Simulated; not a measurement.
# Run report: VI₃, geometry relaxation (part 1 of 3)

VI₃ (P6₃/mmc, 8 atoms in the cell), computed with DFT PBEsol, scalar-relativistic, plane waves, PAW, spin-polarised.

The structure derives from a Materials Project entry. It belongs to a series of runs on one base structure; here: volume × 1.03, shape and atoms relaxed. Figures and captions count atoms from 1; the log counts them from 0 in places.

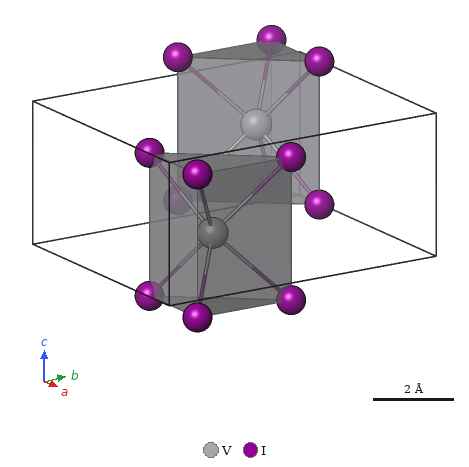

**Figure 1.** The structure as given in the input (polyhedral view of the cell of the calculation, seen slightly off an axis; polyhedra are completed across the faces of the cell). An atom can appear more than once, as a periodic image.

## The input
```yaml
crystal:
  lattice:
    - [10.2988315886, 0.0, 0.0]
    - [-5.1494157943, 8.919049785, 0.0]
    - [0.0, 0.0, 3.637102996]
  atoms:
    - { symbol: V, position: [0.3333333333, 0.6666666667, 0.75], spin: 2.13 }
    - { symbol: V, position: [0.6666666667, 0.3333333333, 0.25], spin: 2.13 }
    - { symbol: I, position: [0.2163933556, 0.4327867111, 0.25] }
    - { symbol: I, position: [0.5672132889, 0.7836066444, 0.25] }
    - { symbol: I, position: [0.2163933556, 0.7836066444, 0.25] }
    - { symbol: I, position: [0.7836066444, 0.5672132889, 0.75] }
    - { symbol: I, position: [0.4327867111, 0.2163933556, 0.75] }
    - { symbol: I, position: [0.7836066444, 0.2163933556, 0.75] }
basis:
  ecutwfc: 420
kpoints:
  mp_grid: { grid: [6, 6, 10] }
hamiltonian:
  xc: pbesol
scf:
  occupations: { method: gaussian, width: 0.1 }
output:
  forces: true
  stress: true
  eigenvalues: true
  populations: true
  write_density: true
  write_potential: true
  elf: true
  volumetric_format: npy
magnetization:
  spin_polarized: true
relax:
  adjacent_minimum: "off"
  f_tol: 0.01
  max_steps: 30
  cell: { stress_tol: 0.1, fix: [volume] }
```

Machine: 2 threads of Intel Xeon (Granite Rapids), 32 GiB of memory available, shared host.

Run as:
```bash
dft run input.yaml --threads 2 --pin off --max-ram 5120MiB --backend cpu --events-out ev --progress --plain --runs-dir out
```

## Log
```
Engine: dft, x86_64-unknown-linux-gnu
Pseudopotentials: kind: paw
Pseudopotential: V, paw, valence charge 13, recommended cutoff 420 eV (normal), V.paw
Pseudopotential: I, paw, valence charge 17, recommended cutoff 420 eV (normal), I.paw
Functional definition: PBEsol
  exchange = pbesol_x
  correlation = pbesol_c
Crystal: 8 atoms, lattice volume = 334.089 Å³
Basis set: ecut = 420 eV, 6421 PW (Γ), exchange–correlation on 144×144×50 points (8 copies of the dense FFT grid, shifted against one another)
Bands: 80, of which v1, the nominal top of the filled ones, is band 64 counted from 1 (63 counted from 0)
Symmetry: 24 space group operations
Space group: P63/mmc (ITA 194), of the structure as read, at distance tolerance 6.9e-5 Å
Magnetic group: BNS 194.263 (UNI 1493), of the structure as read, at distance tolerance 6.9e-5 Å
k-points: 42 of 360
Non-local potential: V, projectors of the file, l = 0: 3, l = 1: 2, l = 2: 3, l = 3: 1
Non-local potential: I, projectors of the file, l = 0: 2, l = 1: 2, l = 2: 2, l = 3: 2
PAW form: soft (Blöchl's): semilocal exchange-correlation on the pseudo side does not see the compensation charge
PAW frozen core: V, regenerated for the run's functional, and the local potential with it (the file was generated under x = pbe(κ = 0.804, μ = 0.2195149727645171), c = pbe(β = 0.06672455060314922))
PAW frozen core: I, regenerated for the run's functional, and the local potential with it (the file was generated under x = pbe(κ = 0.804, μ = 0.2195149727645171), c = pbe(β = 0.06672455060314922))
PAW one-centre angular grid: V, 590 points (default); XC on 64 Gauss nodes
PAW one-centre angular grid: I, 590 points (default); XC on 64 Gauss nodes
Initial density: superposition of atomic densities (chi_scale 0.1, normalization cell, long waves kept (reshape's long-wave potential 0.19 eV rms))
Starting moments: Σ|m| = 4.26 μB on 2 of 8 sites
Initial wavefunctions: pseudopotential atomic-orbital guess
Functional: x = pbesol(κ = 0.804, μ = 0.12345679012345678), c = pbesol(β = 0.046)
SCF iter   1: F=—  HF=-50368.460830 eV  |F-HF|=—  |Δ(HF+E_count)|=         —  Δρ=3.73e-2 (↑3.73e-2 ↓2.47e-2)  dr2=3.33e1  dr2_m=3.47e-1  M=3.998 μB ∫|m|=5.213 μB  β_m=0.30  ethr=3.10e-3  ⟨swp⟩=8.4  Hψ=28542  notcnv=0  defer=126
Mixer restart at iter 1: flushing history
preconditioner: auto → none  [metal: Δε(μ)=0.013 eV  Ē_g=8.064 eV  σ=0.100 eV  W_gap=0.07  n_scr=74 (ndim 8)  ℏωp=14.6 eV  f_vac=0.217  D(μ)=8.21/eV (n_scr^D=44)  sad-step TF]
SCF iter   2: F=—  HF=-50368.921220 eV  |F-HF|=—  |Δ(HF+E_count)|=   4.60e-1  Δρ=1.99e-2 (↑1.99e-2 ↓1.47e-2)  dr2=1.50e1  dr2_m=1.29e-1  M=4.000 μB ∫|m|=5.182 μB  β_m=0.48  ethr=3.10e-3  ⟨swp⟩=3.2  Hψ=11725  notcnv=0  defer=672
SCF iter   3: F=—  HF=-50366.978729 eV  |F-HF|=—  |Δ(HF+E_count)|=    1.94e0  Δρ=1.18e-2 (↑1.18e-2 ↓8.05e-3)  dr2=3.57e0  dr2_m=2.53e-2  M=4.000 μB ∫|m|=5.026 μB  β_m=0.41  ethr=3.10e-3  ⟨swp⟩=4.9  Hψ=15517  notcnv=0  defer=665
SCF iter   4: F=—  HF=-50366.816256 eV  |F-HF|=—  |Δ(HF+E_count)|=   1.62e-1  Δρ=5.27e-3 (↑5.27e-3 ↓2.94e-3)  dr2=3.24e-1  dr2_m=1.06e-2  M=4.000 μB ∫|m|=5.068 μB  β_m=0.55  ethr=2.79e-3  ⟨swp⟩=3.0  Hψ=9158  notcnv=0  defer=670
SCF iter   5: F=—  HF=-50366.895028 eV  |F-HF|=—  |Δ(HF+E_count)|=   7.88e-2  Δρ=1.56e-3 (↑1.56e-3 ↓9.21e-4)  dr2=1.16e-2  dr2_m=2.03e-3  M=4.000 μB ∫|m|=5.109 μB  β_m=0.69  ethr=2.53e-4  ⟨swp⟩=2.9  Hψ=9503  notcnv=0  defer=672
SCF iter   6: F=—  HF=-50366.903092 eV  |F-HF|=—  |Δ(HF+E_count)|=         —  Δρ=5.51e-4 (↑5.51e-4 ↓1.55e-4)  dr2=1.05e-3  dr2_m=2.71e-4  M=4.000 μB ∫|m|=5.162 μB  β_m=0.69  ethr=9.04e-6  ⟨swp⟩=2.0  Hψ=10500  notcnv=0  defer=672
Mixer restart at iter 6: flushing history
SCF iter   7: F=—  HF=-50366.903365 eV  |F-HF|=—  |Δ(HF+E_count)|=   2.73e-4  Δρ=5.90e-4 (↑5.90e-4 ↓2.76e-4)  dr2=3.13e-3  dr2_m=8.62e-5  M=4.000 μB ∫|m|=5.145 μB  β_m=0.69  ethr=8.23e-7  ⟨swp⟩=2.4  Hψ=12357  notcnv=0  defer=672
SCF iter   8: F=—  HF=-50366.903085 eV  |F-HF|=—  |Δ(HF+E_count)|=   2.81e-4  Δρ=1.46e-4 (↑1.46e-4 ↓5.09e-5)  dr2=3.43e-4  dr2_m=1.62e-5  M=4.000 μB ∫|m|=5.163 μB  β_m=0.56  ethr=8.23e-7  ⟨swp⟩=2.2  Hψ=12156  notcnv=0  defer=672
SCF iter   9: F=—  HF=-50366.903047 eV  |F-HF|=—  |Δ(HF+E_count)|=   3.75e-5  Δρ=5.64e-5 (↑5.64e-5 ↓3.55e-5)  dr2=1.31e-5  dr2_m=5.20e-6  M=4.000 μB ∫|m|=5.161 μB  β_m=0.53  ethr=2.68e-7  ⟨swp⟩=2.0  Hψ=8355  notcnv=0  defer=672
SCF iter  10: F=—  HF=-50366.903050 eV  |F-HF|=—  |Δ(HF+E_count)|=   2.55e-6  Δρ=2.09e-5 (↑2.09e-5 ↓1.27e-5)  dr2=5.16e-7  dr2_m=7.87e-7  M=4.000 μB ∫|m|=5.163 μB  β_m=0.58  ethr=1.02e-8  ⟨swp⟩=2.0  Hψ=11958  notcnv=0  defer=672
SCF iter  11: F=—  HF=-50366.903050 eV  |F-HF|=—  |Δ(HF+E_count)|=   6.68e-7  Δρ=3.94e-6 (↑3.94e-6 ↓3.03e-6)  dr2=1.45e-8  dr2_m=3.29e-8  M=4.000 μB ∫|m|=5.163 μB  β_m=0.72  ethr=4.03e-10  ⟨swp⟩=2.0  Hψ=12159  notcnv=0  defer=672
SCF iter  12: F=-50366.903050 eV  HF=-50366.903050 eV  |F-HF|=1.20e-9  |Δ(HF+E_count)|=   3.23e-8  Δρ=5.96e-7 (↑5.96e-7 ↓5.58e-7)  dr2=4.81e-10  dr2_m=8.66e-10  M=4.000 μB ∫|m|=5.164 μB  ethr=1.13e-11  ⟨swp⟩=18.4  Hψ=53283  notcnv=0
SCF 1 converged in 12 iterations: F = -50366.903050 eV  dr2 = 4.81e-10
  greatest PAW one-centre occupation: 0.999 electrons in one spin orbital (limit 2), on the V atom at site 1 (counted from 0), in its partial waves of l = 0
relax step   1: F+E_penalty+E_count = -50366.90305029 eV  Δ(F+E_penalty+E_count) = +0.000e0 eV  max|allowed force component| = 2.116e-1 eV/Å  Δτ_max = 0.0000 Å  P = -0.838 GPa  Ω = 334.089 Å³  fix = [volume]  reactions: volume -0.838 GPa  (12 SCF iters, dr2 threshold 1.00e-7 eV, accepted)
Basis set: ecut = 420 eV, 6469 PW (Γ), exchange–correlation on 144×144×50 points (8 copies of the dense FFT grid, shifted against one another)
Initial density: handed on by an earlier stage of this run
Starting moments: Σ|m| = 4.26 μB on 2 of 8 sites; this step starts from the density that it was given
Initial wavefunctions: those handed on with the density
iter 1 solved again at ethr=1.04e-5 eV; its pass at ethr=3.10e-3 eV (dr2=1.33e-2 eV) is discarded
SCF iter   1: F=—  HF=-50366.912337 eV  |F-HF|=—  |Δ(HF+E_count)|=         —  Δρ=1.49e-3 (↑1.27e-3 ↓1.49e-3)  dr2=1.36e-2  dr2_m=1.97e-3  M=4.000 μB ∫|m|=5.056 μB  β_m=0.30  ethr=1.04e-5  ⟨swp⟩=2.5  Hψ=31693  notcnv=0  defer=2
preconditioner: auto → none  [metal: Δε(μ)=0.000 eV  Ē_g=8.481 eV  σ=0.100 eV  W_gap=0.00  n_scr=74 (ndim 8)  ℏωp=14.6 eV  f_vac=0.247  D(μ)=7.43/eV (n_scr^D=44)]
SCF iter   2: F=—  HF=-50366.913972 eV  |F-HF|=—  |Δ(HF+E_count)|=   1.63e-3  Δρ=1.06e-3 (↑1.06e-3 ↓8.74e-4)  dr2=3.11e-3  dr2_m=1.55e-3  M=4.000 μB ∫|m|=5.041 μB  β_m=0.45  ethr=1.04e-5  ⟨swp⟩=2.5  Hψ=11912  notcnv=0  defer=1
SCF iter   3: F=—  HF=-50366.915159 eV  |F-HF|=—  |Δ(HF+E_count)|=   1.19e-3  Δρ=4.65e-4 (↑2.72e-4 ↓4.65e-4)  dr2=1.96e-3  dr2_m=8.01e-5  M=4.000 μB ∫|m|=5.046 μB  β_m=0.43  ethr=2.43e-6  ⟨swp⟩=2.0  Hψ=12045  notcnv=0  defer=1
SCF iter   4: F=—  HF=-50366.915994 eV  |F-HF|=—  |Δ(HF+E_count)|=   8.35e-4  Δρ=2.45e-4 (↑2.45e-4 ↓1.11e-4)  dr2=3.33e-4  dr2_m=7.33e-5  M=4.000 μB ∫|m|=5.033 μB  β_m=0.39  ethr=1.53e-6  ⟨swp⟩=2.1  Hψ=8971  notcnv=0  defer=1
SCF iter   5: F=—  HF=-50366.915994 eV  |F-HF|=—  |Δ(HF+E_count)|=   2.00e-7  Δρ=8.18e-5 (↑6.86e-5 ↓8.18e-5)  dr2=1.56e-5  dr2_m=9.76e-6  M=4.000 μB ∫|m|=5.035 μB  β_m=0.48  ethr=2.60e-7  ⟨swp⟩=2.0  Hψ=8248  notcnv=0  defer=1
SCF iter   6: F=—  HF=-50366.916023 eV  |F-HF|=—  |Δ(HF+E_count)|=   2.88e-5  Δρ=1.68e-5 (↑1.56e-5 ↓1.68e-5)  dr2=5.12e-7  dr2_m=5.36e-7  M=4.000 μB ∫|m|=5.034 μB  β_m=0.67  ethr=1.22e-8  ⟨swp⟩=2.9  Hψ=13540  notcnv=0  defer=1
SCF iter   7: F=—  HF=-50366.916024 eV  |F-HF|=—  |Δ(HF+E_count)|=   1.02e-6  Δρ=2.91e-6 (↑1.74e-6 ↓2.91e-6)  dr2=6.99e-8  dr2_m=5.01e-9  M=4.000 μB ∫|m|=5.033 μB  β_m=0.73  ethr=4.00e-10  ⟨swp⟩=2.5  Hψ=10392  notcnv=0  defer=1
SCF iter   8: F=-50366.916024 eV  HF=-50366.916024 eV  |F-HF|=1.53e-10  |Δ(HF+E_count)|=   2.38e-8  Δρ=5.33e-7 (↑5.33e-7 ↓3.36e-7)  dr2=7.59e-10  dr2_m=3.33e-10  M=4.000 μB ∫|m|=5.033 μB  ethr=5.46e-11  ⟨swp⟩=10.8  Hψ=46099  notcnv=0
SCF 2 converged in 8 iterations: F = -50366.916024 eV  dr2 = 7.59e-10
relax step   2: F+E_penalty+E_count = -50366.91602397 eV  Δ(F+E_penalty+E_count) = -1.297e-2 eV  max|allowed force component| = 1.684e-1 eV/Å  Δτ_max = 0.0458 Å  P = +0.227 GPa  Ω = 334.089 Å³  fix = [volume]  reactions: volume +0.227 GPa  (8 SCF iters, dr2 threshold 8.00e-7 eV, accepted)
iter 1 solved again at ethr=1.80e-6 eV; its pass at ethr=3.10e-3 eV (dr2=2.31e-3 eV) is discarded
SCF iter   1: F=—  HF=-50366.924897 eV  |F-HF|=—  |Δ(HF+E_count)|=         —  Δρ=6.06e-4 (↑6.06e-4 ↓4.80e-4)  dr2=2.49e-3  dr2_m=2.80e-4  M=4.000 μB ∫|m|=5.051 μB  β_m=0.65  ethr=1.80e-6  ⟨swp⟩=2.5  Hψ=34954  notcnv=0
preconditioner: auto → none  [metal: Δε(μ)=0.002 eV  Ē_g=8.454 eV  σ=0.100 eV  W_gap=0.01  n_scr=20 (ndim 8)  ℏωp=14.6 eV  f_vac=0.244  D(μ)=7.49/eV (n_scr^D=44)]
SCF iter   2: F=—  HF=-50366.925293 eV  |F-HF|=—  |Δ(HF+E_count)|=   3.97e-4  Δρ=3.08e-4 (↑3.00e-4 ↓3.08e-4)  dr2=3.71e-3  dr2_m=1.96e-5  M=4.000 μB ∫|m|=5.044 μB  β_m=0.34  ethr=1.80e-6  ⟨swp⟩=3.0  Hψ=12782  notcnv=0
SCF iter   3: F=—  HF=-50366.924807 eV  |F-HF|=—  |Δ(HF+E_count)|=   4.86e-4  Δρ=2.23e-4 (↑2.23e-4 ↓1.77e-4)  dr2=1.30e-4  dr2_m=5.48e-5  M=4.000 μB ∫|m|=5.048 μB  β_m=0.48  ethr=1.80e-6  ⟨swp⟩=2.0  Hψ=11946  notcnv=0
SCF iter   4: F=—  HF=-50366.925134 eV  |F-HF|=—  |Δ(HF+E_count)|=   3.27e-4  Δρ=4.85e-5 (↑4.76e-5 ↓4.85e-5)  dr2=3.28e-5  dr2_m=1.26e-6  M=4.000 μB ∫|m|=5.045 μB  β_m=0.47  ethr=1.01e-7  ⟨swp⟩=3.0  Hψ=13609  notcnv=0
SCF iter   5: F=—  HF=-50366.925209 eV  |F-HF|=—  |Δ(HF+E_count)|=   7.49e-5  Δρ=2.31e-5 (↑2.31e-5 ↓2.27e-5)  dr2=1.03e-5  dr2_m=2.65e-7  M=4.000 μB ∫|m|=5.045 μB  β_m=0.70  ethr=2.57e-8  ⟨swp⟩=2.1  Hψ=9399  notcnv=0
SCF iter   6: F=—  HF=-50366.925252 eV  |F-HF|=—  |Δ(HF+E_count)|=   4.30e-5  Δρ=1.41e-5 (↑1.41e-5 ↓7.66e-6)  dr2=2.01e-6  dr2_m=6.36e-8  M=4.000 μB ∫|m|=5.044 μB  β_m=0.79  ethr=8.03e-9  ⟨swp⟩=2.7  Hψ=9877  notcnv=0
SCF iter   7: F=—  HF=-50366.925259 eV  |F-HF|=—  |Δ(HF+E_count)|=   7.03e-6  Δρ=4.07e-6 (↑4.07e-6 ↓2.29e-6)  dr2=2.37e-7  dr2_m=5.28e-9  M=4.000 μB ∫|m|=5.044 μB  β_m=0.88  ethr=1.57e-9  ⟨swp⟩=2.6  Hψ=12418  notcnv=0
SCF iter   8: F=-50366.925259 eV  HF=-50366.925260 eV  |F-HF|=5.42e-7  |Δ(HF+E_count)|=   5.56e-7  Δρ=6.09e-6 (↑6.09e-6 ↓3.19e-6)  dr2=5.78e-7  dr2_m=6.74e-9  M=4.000 μB ∫|m|=5.044 μB  ethr=1.85e-10  ⟨swp⟩=11.2  Hψ=48318  notcnv=0
SCF 3 converged in 8 iterations: F = -50366.925259 eV  dr2 = 5.78e-7
relax step   3: F+E_penalty+E_count = -50366.92525930 eV  Δ(F+E_penalty+E_count) = -9.235e-3 eV  max|allowed force component| = 1.735e-2 eV/Å  Δτ_max = 0.0176 Å  P = -0.072 GPa  Ω = 334.089 Å³  energy of the carried Pulay correction = +1.399e-17 eV  fix = [volume]  reactions: volume -0.072 GPa  (8 SCF iters, dr2 threshold 8.00e-7 eV, accepted)
Basis set: ecut = 420 eV, 6481 PW (Γ), exchange–correlation on 144×144×50 points (8 copies of the dense FFT grid, shifted against one another)
iter 1 solved again at ethr=7.47e-8 eV; its pass at ethr=3.10e-3 eV (dr2=9.57e-5 eV) is discarded
```

Time and hardware: the PBEsol fixed-volume relaxation behind this (8 atoms in its input) took 4.8 min on 2 threads of Intel Xeon 6975P-C (Granite Rapids). The machine was shared, and the program was a development build.
